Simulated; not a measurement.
**Run report: CH$_{2}$CuO$_{2}$ (charge +1), single-point calculation**

CH$_{2}$CuO$_{2}$, charge +1, computed with RHF-CCSD(T), frozen core/def2-TZVPPD.

The geometry: rigid move from PBE0-D4/def2-TZVP.

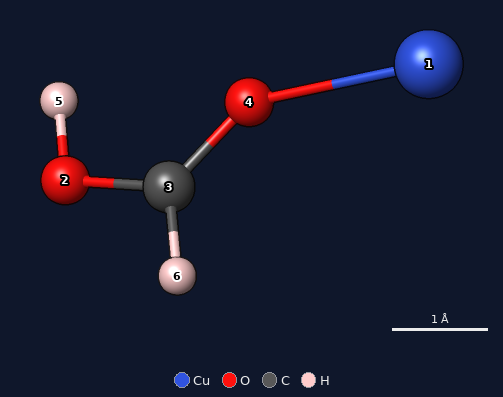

The structure (ball-and-stick view, seen at a tilt; atoms are numbered from 1 in the order of the input). Sticks mark near contacts. Bond lengths as drawn: Cu–O 2.13 Å, C–H 1.09 Å, C–O 1.23 to 1.29 Å and H–O 0.97 Å.

## Summary

| quantity | value |
| --- | --- |
| outcome | converged |
| total energy | −49768.9058 eV |
| mean-field energy | −49731.3019 eV |
| CCSD correlation | −36.4204 eV |
| (T) correction | −1.1836 eV |
| T1 diagnostic | 0.019 |
| SCF solution under orbital rotations | stable |
| hardware | 4 CPU threads, shared host |
| wall time | 86 s (CPU time 5.6 min) |
| peak memory | 3.8 GiB |

## The input
```yaml
crystal:
  periodic: [false, false, false]
  atoms:
    - {symbol: Cu, position_ang: [0.285996, 0.108291, -2.626059]}
    - {symbol: O, position_ang: [-0.330592, 0.082309, 1.648477]}
    - {symbol: C, position_ang: [0.171656, -0.247081, 0.509876]}
    - {symbol: O, position_ang: [-0.177051, 0.259022, -0.553494]}
    - {symbol: H, position_ang: [-1.010991, 0.772998, 1.557489]}
    - {symbol: H, position_ang: [0.937420, -1.022433, 0.598283]}
basis:
  gaussian: {orbitals: "def2-TZVPPD.json"}
total_charge: 1
correlation: {method: ccsd_t}
```

## Log
```
Functional definition: HF
  name "HF"
  cite "Fock, Z. Phys. 61, 126 (1930) doi:10.1007/BF01340294"
  parent pbe
  exchange = exact_x
  correlation = 0
1378 factors; integrals over basis functions are off by at most 7.8e-4 eV
mean field evaluation 1: about -49718.2742 eV, gradient 1.2e2 eV
mean field evaluation 2: about -49718.4174 eV, gradient 1.2e2 eV
mean field evaluation 4: about -49730.9885 eV, gradient 1.4e1 eV
mean field evaluation 8: about -49731.2985 eV, gradient 9.7e-1 eV
mean field evaluation 16: about -49731.3019 eV, gradient 6.4e-6 eV
mean field -49731.30186767 eV, -1827.5916345497 hartree, gradient 6.4e-6 eV, S^2 0.000000; 0 other end points of the search recorded, 0 dependent functions left out
8 core orbitals not correlated: weight in the atoms' cores, before any rotation towards them, 1.000 or more for the frozen orbitals, at most 0.000 for the correlated occupied ones
reference -49731.30186767 eV, -1827.5916345497 hartree; 18, 18 occupied and 192, 192 virtual orbitals, 1378 factors
second order -39.04943257 eV of doubles, -0.00000000 eV of singles
cycle   1  -34.50611897 eV  change     4.5e0 eV  update   2.0e-1
cycle   2  -36.11748908 eV  change    -1.6e0 eV  update   1.2e-1
cycle   3  -36.45460905 eV  change   -3.4e-1 eV  update   3.3e-2
cycle   4  -36.45490468 eV  change   -3.0e-4 eV  update   1.5e-2
cycle   5  -36.41905951 eV  change    3.6e-2 eV  update   7.7e-3
cycle   6  -36.41388862 eV  change    5.2e-3 eV  update   4.8e-3
cycle   7  -36.42106543 eV  change   -7.2e-3 eV  update   3.8e-3
cycle   8  -36.41942359 eV  change    1.6e-3 eV  update   2.3e-3
cycle   9  -36.41852566 eV  change    9.0e-4 eV  update   9.2e-4
cycle  10  -36.42115278 eV  change   -2.6e-3 eV  update   4.6e-4
cycle  11  -36.42090325 eV  change    2.5e-4 eV  update   2.0e-4
cycle  12  -36.42007853 eV  change    8.2e-4 eV  update   9.1e-5
cycle  13  -36.42037888 eV  change   -3.0e-4 eV  update   4.7e-5
cycle  14  -36.42035548 eV  change    2.3e-5 eV  update   2.1e-5
```

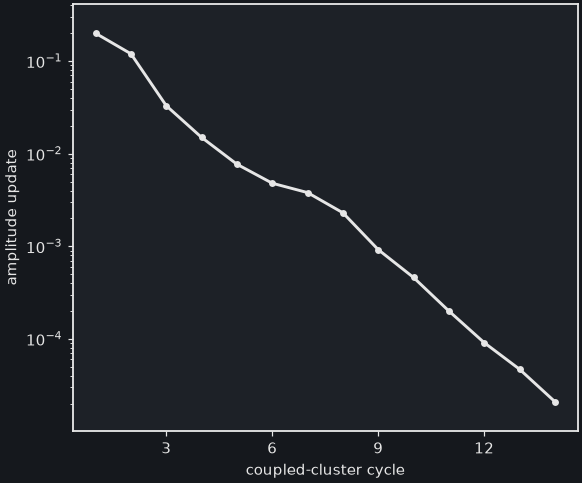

Convergence of the coupled-cluster equations: amplitude update against the coupled-cluster cycle. The residual falls at every step.

```
perturbative correction -1.18359753 eV, -0.0434964069 hartree
Total energy: -49768.90582068 eV, -1828.9735543338 hartree
```
